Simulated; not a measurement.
Input of the run:

```
crystal:
  lattice:
    - [1.8785152634, 1.084561293, 13.0070644521]
    - [-1.8785152634, 1.084561293, 13.0070644521]
    - [0.0, -2.169122586, 13.0070644521]
  atoms:
    - { symbol: Se, position: [0.5, 0.5, 0.5] }
    - { symbol: Se, position: [0.6264942787, 0.6264942787, 0.6264942787] }
    - { symbol: Se, position: [0.3735057213, 0.3735057213, 0.3735057213] }
    - { symbol: Se, position: [0.0, 0.0, 0.0] }
    - { symbol: Se, position: [0.7931296576, 0.7931296576, 0.7931296576] }
    - { symbol: Se, position: [0.2068703424, 0.2068703424, 0.2068703424] }
basis:
  ecutwfc: 420
kpoints:
  mp_grid: { grid: [12, 12, 12] }
  band_path:
    path:
      - [[0.0, 0.0, 0.0], [0.5, 0.5, 0.5], [0.82869824, 0.17130176, 0.5]]
      - [[0.5, -0.17130176, 0.17130176], [0.5, 0.0, 0.0], [0.0, 0.0, 0.0], [0.33565088, -0.33565088, 0.0]]
      - [[0.66434912, 0.0, 0.33565088], [0.5, 0.0, 0.5], [0.0, 0.0, 0.0]]
    npoints: 14
hamiltonian:
  xc: pbe
scf:
  occupations: { method: gaussian, width: 0.01 }
  n_extra_bands: 15
output:
  forces: true
  stress: true
  eigenvalues: true
  populations: true
  dos: { projected: true, de: 0.02, nscf_kmesh: { grid: [18, 18, 18] } }
  bader: true
  write_density: true
  write_potential: true
  elf: true
  volumetric_format: npy
```

Launched with:
```bash
dft run input.yaml --threads 1 --pin off --max-ram 2560MiB --backend cpu --events-out ev --progress --plain --runs-dir out
```

What will the band structure and density of states look like? The path is Γ–T–H2|H0–L–Γ–S0|S2–F–Γ.

A semiconductor. The gap along this path is 0.34 eV and indirect, from the valence-band top between T and H2 to the conduction-band bottom at Γ; the smallest direct gap is 0.79 eV, at Γ. The top valence band spans 0.8 eV and the lowest conduction band 1.8 eV. The direct gaps are 2.37 eV at L, 1.32 eV at T and 1.99 eV at F. By projected weight, the top eV of the valence band is Se 4p almost alone; the bottom eV of the conduction band is Se 4p almost alone.

The structure is an invented one, so it need not be a known or stable phase.

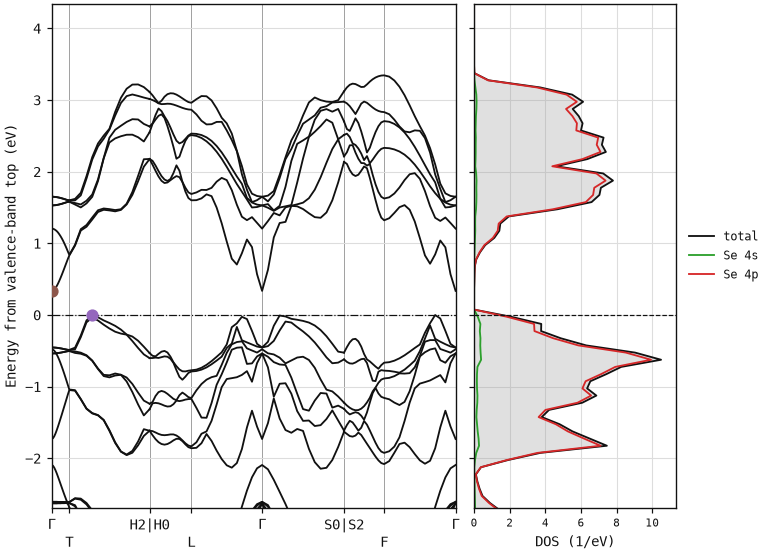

Band structure and density of states. Energies are counted from the top of the valence band. The partial curves are projected on Löwdin-orthogonalised atomic shells.

The PBE single point behind this (6 atoms in its input) took 7.5 min (wall time) on one thread of Arm Neoverse V1, with a peak memory of 1.9 GiB. The host was shared, so the time is rough. The program was a development build.
